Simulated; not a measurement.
# C₂H₅AlSi: single points with varied inputs

How do the results and run time of C₂H₅AlSi respond when the settings are drawn wide?

Method: the settings change from run to run; program: unnamed code, Gaussian basis.

### 1 The geometry

The geometry comes from an earlier relaxation with PBE0-D4 in a triple-zeta def2 set; it is a stationary point, not always the lowest conformer.

SMILES `C#C[SiH2][AlH2]`, 9 atoms, charge 0, spin multiplicity 1.

Atoms are counted from 1 here; the program's logs count them from 0.

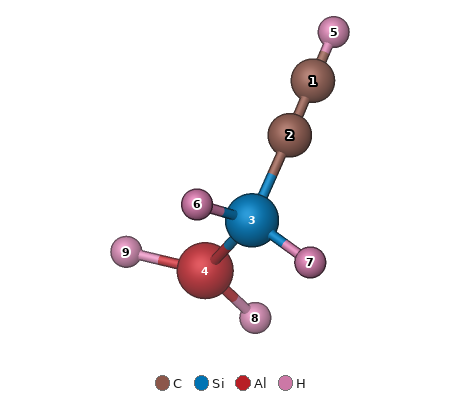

The structure; carbon brown, silicon blue, aluminium red, hydrogen pink; atoms are numbered from 1 in the order of the file.

### 2 HSE06/aug-cc-pVDZ

Set apart from the defaults: coordinates scaled by 0.96, finite nuclei, a point charge of 2.00 e beside it, the search for lower states set to light.

in.yaml reads:

```yaml
crystal:
  periodic: [false, false, false]
  atoms:
    - {symbol: C, position_ang: [0.174177, 1.051071, -2.092466]}
    - {symbol: C, position_ang: [0.464885, 0.788888, -1.000803]}
    - {symbol: Si, position_ang: [0.778527, 0.291984, 0.657219]}
    - {symbol: Al, position_ang: [-0.982151, -1.229552, 1.039715]}
    - {symbol: H, position_ang: [-0.066187, 1.296411, -3.056511]}
    - {symbol: H, position_ang: [0.761457, 1.458477, 1.482296]}
    - {symbol: H, position_ang: [2.090446, -0.271438, 0.712765]}
    - {symbol: H, position_ang: [-0.811466, -2.701314, 0.682447]}
    - {symbol: H, position_ang: [-2.324730, -0.728977, 1.559017]}
basis:
  gaussian: {orbitals: aug-cc-pVDZ, nuclear_model: gaussian, point_charges: [{charge: 2.00, position_ang: [6.928, -0.327, 0.921]}]}
hamiltonian: {xc: {name: HSE06}}
scf: {lower_state_search: light}
```

Started as:

```
> dft run in.yaml --threads 2 --pin off --events-out ev --progress --plain --max-ram 4352MiB
```

Output:

```text
Functional definition: HSE06
  name "HSE06"
  cite "Heyd, Scuseria & Ernzerhof, J. Chem. Phys. 118, 8207 (2003) doi:10.1063/1.1564060"
  cite "Krukau, Vydrov, Izmaylov & Scuseria, J. Chem. Phys. 125, 224106 (2006) doi:10.1063/1.2404663"
  cite "Heyd & Scuseria, J. Chem. Phys. 120, 7274 (2004) doi:10.1063/1.1668634"
  cite "Ernzerhof & Perdew, J. Chem. Phys. 109, 3313 (1998) doi:10.1063/1.476928"
  cite "Perdew, Burke & Ernzerhof, Phys. Rev. Lett. 77, 3865 (1996) doi:10.1103/PhysRevLett.77.3865"
  parent pbe
  parameter a = 0.25
  parameter omega = 0.11/bohr
  # The whole range is PBE's own exchange, as in plane waves. The composition of these papers is wPBEh.
  exchange = pbe_x - a*pbe_x_sr(omega) + a*exact_x_sr(omega)
  correlation = pbe_c
1464 factors; their error is unknown
248 factors; integrals over basis functions are off by at most 8.3e-7 eV
mean field evaluation 1: about -16610.8660 eV, gradient 4.7e1 eV
mean field evaluation 2: about -16563.6528 eV, gradient 9.9e1 eV
mean field evaluation 4: about -16616.6698 eV, gradient 1.8e1 eV
mean field evaluation 8: about -16617.4965 eV, gradient 1.7e-1 eV
mean field evaluation 16: about -16617.5946 eV, gradient 3.8e-5 eV
mean field -16617.59463917 eV, -610.6853391793 hartree, gradient 3.8e-5 eV, S^2 0.000000; 0 other end points of the search recorded, 0 dependent functions left out
reference -16617.59472310 eV, -610.6853422635 hartree; 22, 22 occupied and 123, 123 virtual orbitals, 1464 factors
Total energy: -16617.59472310 eV, -610.6853422635 hartree
```

Run time: 6 s. Hardware: 2 threads of Arm Neoverse N1, shared host; peak memory 0.29 GiB.

### 3 r2SCAN50/def2-SVPD

This run has unrestricted orbitals, atoms shaken by 0.08 Å, density fitting with def2-universal-jkfit, D4 dispersion, relativity set to none.

in.yaml reads:

```yaml
crystal:
  periodic: [false, false, false]
  atoms:
    - {symbol: C, position_ang: [0.142130, 1.140993, -2.327293]}
    - {symbol: C, position_ang: [0.550865, 0.882576, -1.029101]}
    - {symbol: Si, position_ang: [0.816782, 0.327556, 0.628513]}
    - {symbol: Al, position_ang: [-1.061520, -1.166501, 1.107522]}
    - {symbol: H, position_ang: [-0.088731, 1.395808, -3.155657]}
    - {symbol: H, position_ang: [0.690202, 1.560731, 1.584390]}
    - {symbol: H, position_ang: [2.004720, -0.390298, 0.786274]}
    - {symbol: H, position_ang: [-0.900747, -2.748136, 0.601670]}
    - {symbol: H, position_ang: [-2.368562, -0.828067, 1.690774]}
basis:
  gaussian: {orbitals: def2-SVPD, fitting: {mean_field: def2-universal-jkfit}}
magnetization: {spin_polarized: true, initial_magnetization: 0}
hamiltonian: {xc: {name: r2SCAN50}, dispersion: d4, pseudopotentials: {relativity: none}}
```

The command is unchanged.

Output, shortened:

```text
Functional definition: r2SCAN50
  name "r2SCAN50"
  cite "Bursch, Neugebauer, Ehlert & Grimme, J. Chem. Phys. 156, 134105 (2022) doi:10.1063/5.0086040"
  cite "Furness, Kaplan, Ning, Perdew & Sun, J. Phys. Chem. Lett. 11, 8208 (2020) doi:10.1021/acs.jpclett.0c02405"
  cite "Furness, Kaplan, Ning, Perdew & Sun, J. Phys. Chem. Lett. 11, 9248 (2020) doi:10.1021/acs.jpclett.0c03077"
  parent r2scan
[...]
496 factors; integrals over basis functions are off by at most 4.2e-1 eV
[...]
mean field -16615.11961731 eV, -610.5943838036 hartree, gradient 1.6e-5 eV, S^2 0.126774; 7 other end points of the search recorded, 0 dependent functions left out
reference -16615.11963068 eV, -610.5943842949 hartree; 22, 22 occupied and 106, 106 virtual orbitals, 496 factors
Total energy: -16615.17989449 eV, -610.5965989490 hartree
```

Wall time 56 s (2 threads of Arm Neoverse N1, shared host); peak memory 0.35 GiB.

⟨S²⟩ 0.127. The spin excess of 0.13 shows a contaminated determinant.

### 4 B3LYP5/cc-pVTZ

Options: the search for lower states set to off.

in.yaml reads:

```yaml
crystal:
  periodic: [false, false, false]
  atoms:
    - {symbol: C, position_ang: [0.181434, 1.094866, -2.179652]}
    - {symbol: C, position_ang: [0.484255, 0.821759, -1.042503]}
    - {symbol: Si, position_ang: [0.810966, 0.304150, 0.684604]}
    - {symbol: Al, position_ang: [-1.023074, -1.280783, 1.083037]}
    - {symbol: H, position_ang: [-0.068945, 1.350428, -3.183866]}
    - {symbol: H, position_ang: [0.793184, 1.519246, 1.544059]}
    - {symbol: H, position_ang: [2.177548, -0.282748, 0.742464]}
    - {symbol: H, position_ang: [-0.845277, -2.813869, 0.710882]}
    - {symbol: H, position_ang: [-2.421593, -0.759351, 1.623976]}
basis:
  gaussian: {orbitals: cc-pVTZ}
hamiltonian: {xc: {name: B3LYP5}}
scf: {lower_state_search: off}
```

The command is unchanged.

Output, shortened:

```text
Functional definition: B3LYP5
  name "B3LYP5"
  cite "Stephens, Devlin, Chabalowski & Frisch, J. Phys. Chem. 98, 11623 (1994) doi:10.1021/j100096a001"
  cite "Becke, Phys. Rev. A 38, 3098 (1988) doi:10.1103/PhysRevA.38.3098"
  cite "Lee, Yang & Parr, Phys. Rev. B 37, 785 (1988) doi:10.1103/PhysRevB.37.785"
  cite "Vosko, Wilk & Nusair, Can. J. Phys. 58, 1200 (1980) doi:10.1139/p80-159"
[...]
1197 factors; their error is unknown
[...]
mean field -16625.75949260 eV, -610.9853920083 hartree, gradient 2.9e-6 eV, S^2 0.000000; 0 other end points of the search recorded, 0 dependent functions left out
reference -16625.75979776 eV, -610.9854032230 hartree; 22, 22 occupied and 176, 176 virtual orbitals, 1197 factors
Total energy: -16625.75979776 eV, -610.9854032230 hartree
Checks for a lower state left out: stability, starts, cluster_reference, orbital_swaps, neighbouring_geometries, increment
```

Wall time 3.3 s (2 threads of Arm Neoverse N1, shared host); peak memory 0.3 GiB.

### 5 B3LYP/def2-SVPD

in.yaml: that of step 4 with these lines changed.

```diff
@@ -13,4 +13,4 @@
 basis:
-  gaussian: {orbitals: cc-pVTZ}
-hamiltonian: {xc: {name: B3LYP5}}
-scf: {lower_state_search: off}
+  gaussian: {orbitals: def2-SVPD}
+hamiltonian: {xc: {name: B3LYP}}
+output: {forces: true}
```

The command is unchanged.

Output, shortened:

```text
Functional definition: B3LYP
  name "B3LYP"
  cite "Stephens, Devlin, Chabalowski & Frisch, J. Phys. Chem. 98, 11623 (1994) doi:10.1021/j100096a001"
  cite "Becke, Phys. Rev. A 38, 3098 (1988) doi:10.1103/PhysRevA.38.3098"
  cite "Lee, Yang & Parr, Phys. Rev. B 37, 785 (1988) doi:10.1103/PhysRevB.37.785"
  cite "Vosko, Wilk & Nusair, Can. J. Phys. 58, 1200 (1980) doi:10.1139/p80-159"
[...]
1133 factors; their error is unknown
[...]
mean field -16622.82327164 eV, -610.8774878785 hartree, gradient 6.3e-5 eV, S^2 0.000000; 0 other end points of the search recorded, 0 dependent functions left out
[...]
reference -16622.82359434 eV, -610.8774997375 hartree; 22, 22 occupied and 106, 106 virtual orbitals, 1133 factors
Total energy: -16622.82359434 eV, -610.8774997375 hartree
Atom 0 at     0.181434     1.094866    -2.179652 Å, force    -0.228323     0.214541    -0.869704 eV/Å
Atom 1 at     0.484255     0.821759    -1.042503 Å, force     0.257363    -0.164380     0.809827 eV/Å
Atom 2 at     0.810966     0.304150     0.684604 Å, force     0.017172    -0.084051     0.221698 eV/Å
Atom 3 at    -1.023074    -1.280783     1.083037 Å, force    -0.060542    -0.068922     0.048637 eV/Å
Atom 4 at    -0.068945     1.350428    -3.183866 Å, force    -0.068589     0.070522    -0.280438 eV/Å
Atom 5 at     0.793184     1.519246     1.544059 Å, force     0.004584     0.066631     0.057345 eV/Å
Atom 6 at     2.177548    -0.282748     0.742464 Å, force     0.080796    -0.033063     0.012973 eV/Å
Atom 7 at    -0.845277    -2.813869     0.710882 Å, force    -0.010778     0.012065     0.005424 eV/Å
Atom 8 at    -2.421593    -0.759351     1.623976 Å, force     0.008317    -0.013343    -0.005762 eV/Å
Dipole moment:    -0.041504    -0.033133     0.002879 e Å
```

It took 5.5 s on 2 threads of Arm Neoverse N1, shared host; peak memory 0.27 GiB.

Largest force 0.924 eV/Å, dipole 0.26 D.

### 6 BHLYP/def2-TZVPP

Set apart from the defaults: atoms shaken by 0.03 Å, high accuracy.

in.yaml reads:

```yaml
crystal:
  periodic: [false, false, false]
  atoms:
    - {symbol: C, position_ang: [0.171133, 1.087401, -2.234996]}
    - {symbol: C, position_ang: [0.477087, 0.834372, -1.008459]}
    - {symbol: Si, position_ang: [0.858236, 0.292738, 0.678513]}
    - {symbol: Al, position_ang: [-1.067778, -1.222607, 1.051244]}
    - {symbol: H, position_ang: [-0.062760, 1.387085, -3.162302]}
    - {symbol: H, position_ang: [0.791091, 1.539115, 1.530232]}
    - {symbol: H, position_ang: [2.216860, -0.261302, 0.749845]}
    - {symbol: H, position_ang: [-0.894283, -2.781951, 0.716127]}
    - {symbol: H, position_ang: [-2.391862, -0.808080, 1.646228]}
basis:
  gaussian: {orbitals: def2-TZVPP}
hamiltonian: {xc: {name: BHLYP}}
accuracy: high
output: {forces: true}
```

Launched as before.

Output, shortened:

```text
Functional definition: BHLYP
  name "BHLYP"
  cite "Becke, J. Chem. Phys. 98, 1372 (1993) doi:10.1063/1.464304"
  cite "Becke, Phys. Rev. A 38, 3098 (1988) doi:10.1103/PhysRevA.38.3098"
  cite "Lee, Yang & Parr, Phys. Rev. B 37, 785 (1988) doi:10.1103/PhysRevB.37.785"
[...]
3594 factors; integrals over basis functions are off by at most 2.6e-8 eV
[...]
mean field -16627.01042214 eV, -611.0313628213 hartree, gradient 8.8e-8 eV, S^2 0.000000; 0 other end points of the search recorded, 0 dependent functions left out
[...]
reference -16627.01045513 eV, -611.0313640336 hartree; 22, 22 occupied and 194, 194 virtual orbitals, 3594 factors
Total energy: -16627.01045513 eV, -611.0313640336 hartree
Atom 0 at     0.171133     1.087401    -2.234996 Å, force     2.436797    -2.172000    10.086624 eV/Å
Atom 1 at     0.477087     0.834372    -1.008459 Å, force    -1.692852     1.566564    -8.038011 eV/Å
Atom 2 at     0.858236     0.292738     0.678513 Å, force    -0.558965     0.507026     0.782231 eV/Å
Atom 3 at    -1.067778    -1.222607     1.051244 Å, force     1.145111    -0.876962    -0.211918 eV/Å
Atom 4 at    -0.062760     1.387085    -3.162302 Å, force    -0.637232     0.709183    -2.556885 eV/Å
Atom 5 at     0.791091     1.539115     1.530232 Å, force     0.131790    -0.535811    -0.279800 eV/Å
Atom 6 at     2.216860    -0.261302     0.749845 Å, force     0.027825    -0.047377    -0.046630 eV/Å
Atom 7 at    -0.894283    -2.781951     0.716127 Å, force    -0.031661     0.396954    -0.028788 eV/Å
Atom 8 at    -2.391862    -0.808080     1.646228 Å, force    -0.820814     0.452425     0.293177 eV/Å
Dipole moment:    -0.046789     0.013058    -0.017235 e Å
```

It took 44 s on 2 threads of Arm Neoverse N1, shared host; peak memory 1.1 GiB.

Largest force 10.602 eV/Å, dipole 0.25 D.

[end of part 1 of 2]
